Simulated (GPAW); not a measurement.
Consider BaBiO3 (R32).

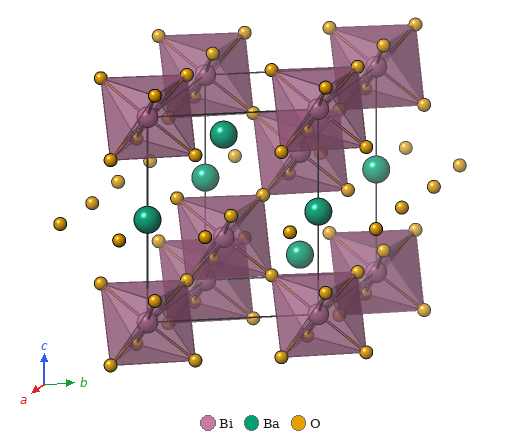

The structure (bismuth pink, barium teal, oxygen orange). Some periodic images of atoms are drawn too.

```
Bi Ba O
1.0
     3.13908    1.81235    2.55811
    -3.13908    1.81235    2.55811
     0.00000   -3.62469    2.55811
Bi Ba O
1 1 3
Direct
  0.00000 0.00000 0.00000
  0.50000 0.50000 0.50000
  0.01086 0.50000 0.98914
  0.98914 0.01086 0.50000
  0.50000 0.98914 0.01086
```

Absorber: atom 3, with 2 Bi at 2.22 Å (linear, site symmetry 2). Method: GPAW, LDA, excited-electron core hole (neutral cell), 10-atom cell with 6.3 Å between holes, 4×4×4 k points, dipole transitions, Gaussian full width 0.9 eV up to 4 eV, rising linearly to 3.5 eV at 25 eV, without spin-orbit coupling.

Question: Predict the near-edge structure at the O K edge.

Main maxima up to 24 eV above the zero (height): 0.6 eV (0.42), 3.6 eV (2.77), 7.2 eV (1.45), 10.1 eV (1.08) and 14.5 eV (0.95). A K edge sees empty p states on the absorber. The total-energy difference is 532.57 eV. One term is added: -8.83 eV, since the hole is spin-paired here and a spin-polarised one costs that much less in the free atom (computed apart). The photon energy is then 523.74 eV. The functional leaves an error in such absolute values: in the free atom LDA prices this hole 4.1 eV below PBE (computed apart), and PBE is itself good to a few eV.

The O K spectrum (energy from the lowest empty level; intensity scaled to a mean of 1 over the first 20 eV):

```csv
E (eV),intensity
-2.0,0.00
-0.5,0.03
1.0,0.27
2.5,0.62
4.0,2.66
5.5,1.80
7.0,1.44
8.5,0.73
10.0,1.07
11.5,0.65
13.0,0.62
14.5,0.95
16.0,0.70
17.5,0.58
19.0,0.72
20.5,0.86
22.0,1.04
23.5,1.24
25.0,1.48
26.5,1.48
28.0,1.15
29.5,0.89
31.0,0.95
```

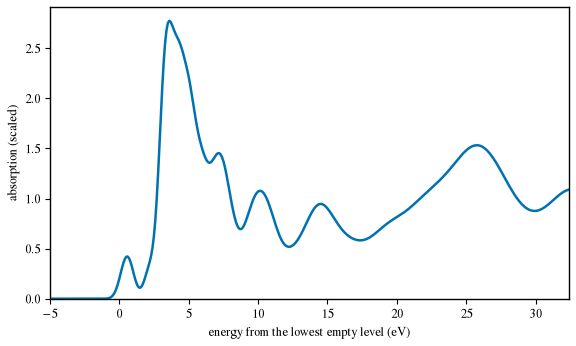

The O K edge.

The primitive cell holds an odd number of electrons, so a spin-paired run has to come out metallic; that is right for a metal, but some such compounds are magnetic or distorted insulators. The holes are only 6.3 Å apart, so the shape is probably not converged with cell size; no larger cell was run here. The mesh is coarse (0.31 Å⁻¹ between points), so small maxima may be mesh ripples. The structure is a computed Materials Project entry and may be a hypothetical form.

What the underlying runs cost (GPAW, LDA, BaBiO3, cutoff 500 eV), all on 4 MPI ranks of Intel Xeon Platinum 8488C (Sapphire Rapids), shared host:

| run | atoms | k-mesh | spectrum's k-mesh | empty bands | core hole | wall time |
| --- | --- | --- | --- | --- | --- | --- |
| SCF | 5 | 6×6×6 | – | – | – | 23 s |
| core-level spectrum | 10 | 3×3×3 | 4×4×4 | 107 | XCH | 1.8 min |

[Banner, clock and machine lines of the logs are left out without a mark of their own.]

[Logs are printed without paths, hosts, clocks, repeated set-up lines and the standing remarks that a program may print on its own settings, such as how far it seeks lower states.]

[Hosts, paths, dates, database ids (printed as entryN), source tags and the programs' standing remarks are cut or masked in the printed files.]

[Lists of maxima count a maximum above −3 eV only where it reaches 4 % of the highest in the window and stands out from its surroundings by 2 % of it (1.5 % where it reaches 55 %); shoulders and weaker maxima are passed over, and of the rest the first, up to two pre-edge ones and the few strongest are named.]
